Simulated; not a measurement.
# Lattice vibrations of BaTe along high-symmetry lines

BaTe in the cubic space group Fm3̄m; a = 7.065 Å. The phonons were computed with PBE by linear response on a 4 × 4 × 4 mesh of wavevectors, at the computed lattice constants. The density of states is smoothed a little.

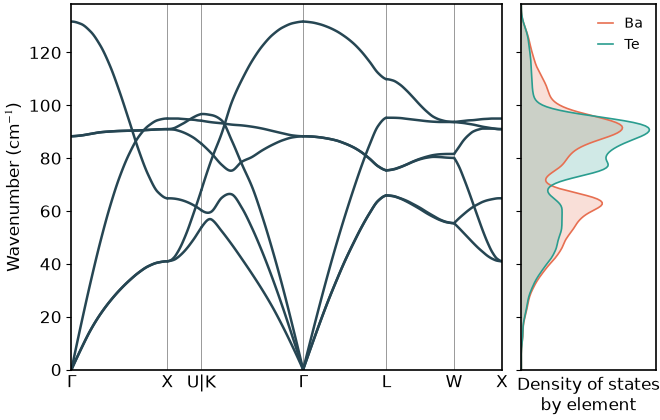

Six branches are drawn, three for each of the two atoms of the primitive cell. On the lines shown the spectrum ends at 132 cm⁻¹, at Γ. The density of states peaks near 91.0 cm⁻¹; half of all modes lie below 80.0 cm⁻¹. Along Γ–X, for example, the two lowest branches coincide: they are the transverse acoustic pair, which reaches 41.0 cm⁻¹ at X. The slopes of the acoustic branches next to Γ give speeds of sound towards X of 1.7 km/s for the two transverse waves and 3.6 km/s for the longitudinal one. Close to Γ the long-range electric field of the longitudinal optical vibrations matters: towards X the highest mode starts at 132 cm⁻¹, while without that field no zone-centre mode would lie above 88.3 cm⁻¹.

Measured cost: 3.1 min on 4 threads of Arm Neoverse V1, shared host (DFPT phonons, PBE, BaTe, 2 atoms, k-mesh 8×8×8, cutoff 420 eV, q-mesh 4×4×4).
